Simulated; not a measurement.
# Direct or indirect: GeS2 sheet (P-3m1)

```
CELL_PARAMETERS angstrom
3.44604 0.00000 0.00000
-1.72302 2.98435 0.00000
0.00000 0.00000 17.79000
ATOMIC_POSITIONS crystal
Ge 0.00000 0.00000 0.50000
S 0.66667 0.33333 0.57851
S 0.33333 0.66667 0.42149
```

Method: PBE, independent particles, without spin-orbit coupling, line width 0.1 eV (Gaussian). The band structure gives a fundamental gap of 0.73 eV. The spectrum of vertical transitions near the edge:

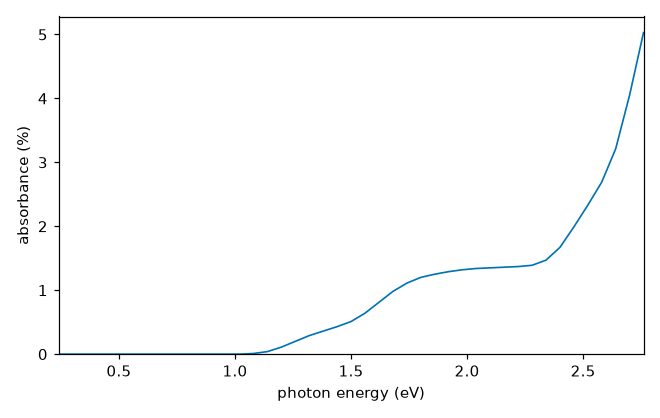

(1) Is the gap direct or indirect, and about where do vertical transitions set in?

Results:

(1) Indirect, by the band path, whose least direct gap is 1.16 eV. The curves fit this: they stay near zero above 0.73 eV and rise only from about 1.2 eV, though a forbidden direct transition would look alike. Lines are broadened by 0.1 eV, which spreads the edge, and phonons, which would give weak absorption from the fundamental gap up, are left out. Along the first axis the transitions at the gap are weak, so the curve there climbs slowly.

Cells made by substitution are models, which may or may not match a known phase.

Run times and hardware (PBE, GeS2, 3 atoms, k-mesh 9×9×1, cutoff 420 eV), all on 4 threads of Intel Xeon Platinum 8488C (Sapphire Rapids), shared host:

| run | dense mesh | wall time |
| --- | --- | --- |
| cell relaxation | – | 4.4 s |
| SCF and bands | – | 1.5 s |
| SCF and optical response | 18×18×1 | 11 s |

[Logs are printed without paths, hosts, clocks, repeated set-up lines and the standing remarks that a program may print on its own settings, such as how far it seeks lower states.]
